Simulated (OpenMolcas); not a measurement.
## Multiconfigurational calculation, with input and output: Mn³⁺

System: Mn³⁺, among 6 point charges of −1 e at 1.78 Å, tetragonal octahedron (D4h), axial distortion 1.24, whose field is part of the energies.
Method: state-averaged SS-CASPT2, IPEA shift 0.25, imaginary shift 0.1 hartree, closed shells 3s 3p correlated, active space 4 electrons in the shell 3d, basis ANO-RCC-VDZP, DKH2 scalar Hamiltonian, spin-orbit coupling by RASSI with atomic mean-field integrals (OpenMolcas).

Key numbers:

| quantity | value |
| --- | --- |
| outcome | converged |
| energy of the lowest spin-free term | −1160.68883 hartree |
| energy of the lowest spin-orbit level | −1160.68916 hartree |
| CASPT2 correlation energy | −0.2609 hartree |
| largest spread among components of a term | 0.0 cm⁻¹ |
| lowest reference weight | 0.946 |
| hardware | 1 thread of Arm Neoverse V2, 24 GiB of memory available, shared host |
| wall time | 5.1 s |

Notes:

Caveats: point charges lack covalency, field too small at true ligand charges; small active space favours high spin, ground spin may be wrong.

Input file:
```
&GATEWAY
Coord
1

Mn 0.0 0.0 0.0
Basis=ANO-RCC-VDZP
Group=XYZ
NoMove
AngMom=0.0 0.0 0.0
AMFI
XField
3 Angstrom 0
1.780000 0.000000 0.000000 -1.000000
0.000000 1.780000 0.000000 -1.000000
0.000000 0.000000 2.207200 -1.000000
&SEWARD
&RASSCF
FileOrb=start.orb
Symmetry=1
Spin=5
nActEl=4 0 0
Inactive=3 6
Ras2=5 0
CIRoot=5 5 1
SDav=5
CIMx=300
Iter=120 100
PrWF=0.3
OrbListing=Nothing
MaxOrb=0
>>> COPY $Project.JobIph JOB001
&RASSCF
FileOrb=start.orb
Symmetry=1
Spin=3
nActEl=4 0 0
Inactive=3 6
Ras2=5 0
CIRoot=45 45 1
SDav=45
CIMx=300
Iter=120 100
PrWF=0.3
OrbListing=Nothing
MaxOrb=0
>>> COPY $Project.JobIph JOB002
&RASSCF
FileOrb=start.orb
Symmetry=1
Spin=1
nActEl=4 0 0
Inactive=3 6
Ras2=5 0
CIRoot=50 50 1
SDav=50
CIMx=300
Iter=120 100
PrWF=0.3
OrbListing=Nothing
MaxOrb=0
>>> COPY $Project.JobIph JOB003
&RASSI
NrOfJobIphs=3 5 45 50
1 2 3 4 5
1 2 3 4 5 6 7 8 9 10 11 12 13 14 15 16 17 18 19 20 21 22 23 24 25 26 27
28 29 30 31 32 33 34 35 36 37 38 39 40 41 42 43 44 45
1 2 3 4 5 6 7 8 9 10 11 12 13 14 15 16 17 18 19 20 21 22 23 24 25 26 27
28 29 30 31 32 33 34 35 36 37 38 39 40 41 42 43 44 45 46 47 48 49 50
IphNames
JOB001
JOB002
JOB003
EJob
SpinOrbit
DIPRint=1.0
SOCoupling=1000.0
Subsets=2
Property=9
'ANGMOM' 1 'ANGMOM' 2 'ANGMOM' 3 'MLTPL  1' 1 'MLTPL  1' 2 'MLTPL  1' 3
'AMFI' 1 'AMFI' 2 'AMFI' 3
SOProperty=3
'ANGMOM' 1 'ANGMOM' 2 'ANGMOM' 3
>>> COPY JOB001 $Project.JobIph
&CASPT2
Multistate=5 1 2 3 4 5
NoMult
Frozen=2 3
IPEA=0.25
Imaginary=0.1
MaxIter=60
WThr=0.0 0.3 0.05
PrWF=0.5
NoMix
>>> COPY JOB002 $Project.JobIph
&CASPT2
Multistate=45 1 2 3 4 5 6 7 8 9 10 11 12 13 14 15 16 17 18 19 20 21 22
23 24 25 26 27 28 29 30 31 32 33 34 35 36 37 38 39 40 41 42 43 44 45
NoMult
Frozen=2 3
IPEA=0.25
Imaginary=0.1
MaxIter=60
WThr=0.0 0.3 0.05
PrWF=0.5
NoMix
>>> COPY JOB003 $Project.JobIph
&CASPT2
Multistate=50 1 2 3 4 5 6 7 8 9 10 11 12 13 14 15 16 17 18 19 20 21 22
23 24 25 26 27 28 29 30 31 32 33 34 35 36 37 38 39 40 41 42 43 44 45 46
47 48 49 50
NoMult
Frozen=2 3
IPEA=0.25
Imaginary=0.1
MaxIter=60
WThr=0.0 0.3 0.05
PrWF=0.5
NoMix
```

The file start.orb holds starting orbitals from an earlier step. A driver script formed the levels outside the program, from RASSI's spin-orbit matrix and the CASPT2 energies (for multi-state variants, the effective Hamiltonian), averaged over the components of each term or state. The log and the time are those of the CASPT2 step.

Launched with:
```bash
OMP_NUM_THREADS=1 MOLCAS_MEM=1689 MOLCAS_PROJECT=a pymolcas a.inp > a.log  # once for each step of the input, in one work folder
```

Log (extracts):
```
--- CASPT2 ---
Orbital specifications:
      -----------------------

      Symmetry species                           1   2
                                                ag  au
      Frozen orbitals                            2   3
      Inactive orbitals                          1   3
      Active orbitals                            5   0
      Secondary orbitals                         7  13
      Deleted orbitals                           0   0
      Number of basis functions                 15  19
Type of calculation                        SS-CASPT2
      Fock operator                              state-specific
      IPEA shift                                 0.25
      Real shift                                 0.00
      Imaginary shift                            0.10
      The input orbitals will be transformed to quasi-canonical
Reference energy:       -1160.4279745927
      E2 (Non-variational):      -0.2607780753
      Shift correction:          -0.0000745428
      E2 (Variational):          -0.2608526181
      Total energy:           -1160.6888272109
      Residual norm:              0.0000004648
      Reference weight:           0.96080
      Contributions to the CASPT2 correlation energy
      Active & Virtual Only:         -0.0324962599
      One Inactive Excited:          -0.1270981359
      Two Inactive Excited:          -0.1011836796
Reference energy:       -1160.4142117727
      E2 (Non-variational):      -0.2592736848
      Shift correction:          -0.0000714535
      E2 (Variational):          -0.2593451383
      Total energy:           -1160.6735569110
      Residual norm:              0.0000005282
      Reference weight:           0.96140
      Contributions to the CASPT2 correlation energy
      Active & Virtual Only:         -0.0316823652
      One Inactive Excited:          -0.1266736889
      Two Inactive Excited:          -0.1009176307
::    CASPT2 Root  1     Total energy:  -1160.68882721
::    CASPT2 Root  2     Total energy:  -1160.67355691
::    CASPT2 Root  3     Total energy:  -1160.66751240
::    CASPT2 Root  4     Total energy:  -1160.66253722
::    CASPT2 Root  5     Total energy:  -1160.66253722
--- CASPT2 ---
Orbital specifications:
      -----------------------

      Symmetry species                           1   2
                                                ag  au
      Frozen orbitals                            2   3
      Inactive orbitals                          1   3
      Active orbitals                            5   0
      Secondary orbitals                         7  13
      Deleted orbitals                           0   0
      Number of basis functions                 15  19
Type of calculation                        SS-CASPT2
      Fock operator                              state-specific
      IPEA shift                                 0.25
      Real shift                                 0.00
      Imaginary shift                            0.10
      The input orbitals will be transformed to quasi-canonical
Reference energy:       -1160.3183800322
      E2 (Non-variational):      -0.2649305460
      Shift correction:          -0.0000837527
      E2 (Variational):          -0.2650142986
      Total energy:           -1160.5833943309
      Residual norm:              0.0000004558
      Reference weight:           0.95941
      Contributions to the CASPT2 correlation energy
      Active & Virtual Only:         -0.0334970975
      One Inactive Excited:          -0.1332152877
      Two Inactive Excited:          -0.0982181608
Reference energy:       -1160.3183800322
      E2 (Non-variational):      -0.2649305450
      Shift correction:          -0.0000837526
      E2 (Variational):          -0.2650142977
      Total energy:           -1160.5833943299
      Residual norm:              0.0000004558
      Reference weight:           0.95941
      Contributions to the CASPT2 correlation energy
      Active & Virtual Only:         -0.0334970925
      One Inactive Excited:          -0.1332152917
      Two Inactive Excited:          -0.0982181608
::    CASPT2 Root  1     Total energy:  -1160.58339433
::    CASPT2 Root  2     Total energy:  -1160.58339433
::    CASPT2 Root  3     Total energy:  -1160.58188052
::    CASPT2 Root  4     Total energy:  -1160.58213214
::    CASPT2 Root  5     Total energy:  -1160.57617869
::    CASPT2 Root  6     Total energy:  -1160.57149004
::    CASPT2 Root  7     Total energy:  -1160.57149002
::    CASPT2 Root  8     Total energy:  -1160.56962443
::    CASPT2 Root  9     Total energy:  -1160.57437554
::    CASPT2 Root 10     Total energy:  -1160.57179092
::    CASPT2 Root 11     Total energy:  -1160.57179093
::    CASPT2 Root 12     Total energy:  -1160.57163100
::    CASPT2 Root 13     Total energy:  -1160.56376612
::    CASPT2 Root 14     Total energy:  -1160.56376613
::    CASPT2 Root 15     Total energy:  -1160.56967057
::    CASPT2 Root 16     Total energy:  -1160.56792479
::    CASPT2 Root 17     Total energy:  -1160.56100152
::    CASPT2 Root 18     Total energy:  -1160.56100152
::    CASPT2 Root 19     Total energy:  -1160.55643727
::    CASPT2 Root 20     Total energy:  -1160.55198433
::    CASPT2 Root 21     Total energy:  -1160.55384878
::    CASPT2 Root 22     Total energy:  -1160.55384878
::    CASPT2 Root 23     Total energy:  -1160.55271040
::    CASPT2 Root 24     Total energy:  -1160.55059105
::    CASPT2 Root 25     Total energy:  -1160.55059105
::    CASPT2 Root 26     Total energy:  -1160.54941684
::    CASPT2 Root 27     Total energy:  -1160.54165299
::    CASPT2 Root 28     Total energy:  -1160.53982927
::    CASPT2 Root 29     Total energy:  -1160.53651254
::    CASPT2 Root 30     Total energy:  -1160.53651253
--- CASPT2 ---
Orbital specifications:
      -----------------------

      Symmetry species                           1   2
                                                ag  au
      Frozen orbitals                            2   3
      Inactive orbitals                          1   3
      Active orbitals                            5   0
      Secondary orbitals                         7  13
      Deleted orbitals                           0   0
      Number of basis functions                 15  19
Type of calculation                        SS-CASPT2
      Fock operator                              state-specific
      IPEA shift                                 0.25
      Real shift                                 0.00
      Imaginary shift                            0.10
      The input orbitals will be transformed to quasi-canonical
Reference energy:       -1160.2678781603
      E2 (Non-variational):      -0.2670035018
      Shift correction:          -0.0000867145
      E2 (Variational):          -0.2670902164
      Total energy:           -1160.5349683767
      Residual norm:              0.0000004062
      Reference weight:           0.95865
      Contributions to the CASPT2 correlation energy
      Active & Virtual Only:         -0.0322654028
      One Inactive Excited:          -0.1407501413
      Two Inactive Excited:          -0.0939879577
Reference energy:       -1160.2675694591
      E2 (Non-variational):      -0.2677044738
      Shift correction:          -0.0000858214
      E2 (Variational):          -0.2677902952
      Total energy:           -1160.5353597543
      Residual norm:              0.0000003948
      Reference weight:           0.95866
      Contributions to the CASPT2 correlation energy
      Active & Virtual Only:         -0.0326795758
      One Inactive Excited:          -0.1399369831
      Two Inactive Excited:          -0.0950879149
::    CASPT2 Root  1     Total energy:  -1160.53496838
::    CASPT2 Root  2     Total energy:  -1160.53535975
::    CASPT2 Root  3     Total energy:  -1160.53535974
::    CASPT2 Root  4     Total energy:  -1160.53439719
::    CASPT2 Root  5     Total energy:  -1160.53090174
::    CASPT2 Root  6     Total energy:  -1160.53233911
::    CASPT2 Root  7     Total energy:  -1160.53233910
::    CASPT2 Root  8     Total energy:  -1160.52887494
::    CASPT2 Root  9     Total energy:  -1160.52849453
::    CASPT2 Root 10     Total energy:  -1160.52045525
::    CASPT2 Root 11     Total energy:  -1160.52533932
::    CASPT2 Root 12     Total energy:  -1160.52533932
::    CASPT2 Root 13     Total energy:  -1160.51766925
::    CASPT2 Root 14     Total energy:  -1160.52019380
::    CASPT2 Root 15     Total energy:  -1160.51515268
::    CASPT2 Root 16     Total energy:  -1160.51197038
::    CASPT2 Root 17     Total energy:  -1160.51197038
::    CASPT2 Root 18     Total energy:  -1160.51478922
::    CASPT2 Root 19     Total energy:  -1160.50108487
::    CASPT2 Root 20     Total energy:  -1160.51152397
::    CASPT2 Root 21     Total energy:  -1160.50164870
::    CASPT2 Root 22     Total energy:  -1160.50164870
::    CASPT2 Root 23     Total energy:  -1160.49263115
::    CASPT2 Root 24     Total energy:  -1160.49926475
::    CASPT2 Root 25     Total energy:  -1160.48860807
::    CASPT2 Root 26     Total energy:  -1160.47942679
::    CASPT2 Root 27     Total energy:  -1160.47942679
::    CASPT2 Root 28     Total energy:  -1160.47864534
::    CASPT2 Root 29     Total energy:  -1160.46484036
::    CASPT2 Root 30     Total energy:  -1160.46160516
```

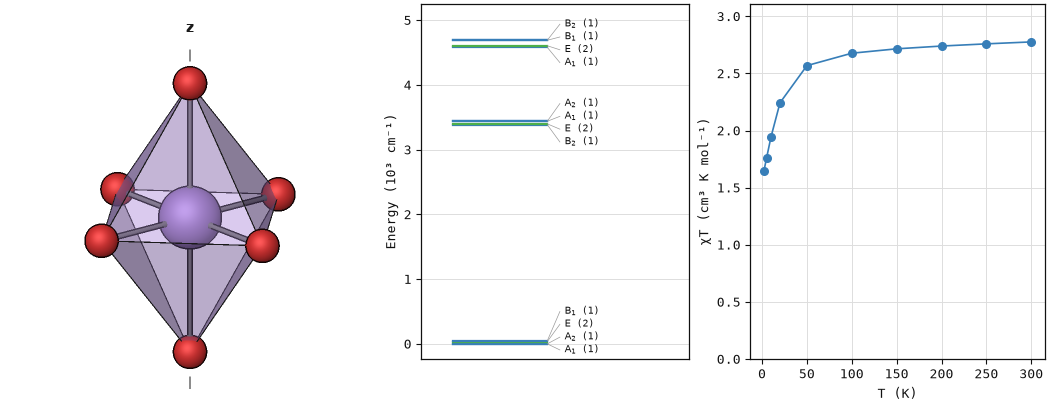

Fig. 1: Mn³⁺ (3d⁴) among 6 point charges of −1 e at 1.78 Å, arranged as: tetragonal octahedron (D4h), axial distortion 1.24, with its levels and susceptibility. Labels give the representation in O, Td, D4 or D3 as the site allows (double group for half-integer spin) where it could be assigned and, in brackets, the degeneracy; spin-free states, where drawn, share the zero of the spin-orbit levels. Powder susceptibility by Van Vleck's formula. The ground level is A₁, non-degenerate, 100 % from states of spin multiplicity 5. The next level lies only 0.11 cm⁻¹ higher, so the two form a quasi-doublet; the first real gap is 35 cm⁻¹. χT is 1.64 cm³ K mol⁻¹ at 2 K and 2.78 at 300 K, an effective moment of 4.71 μB.
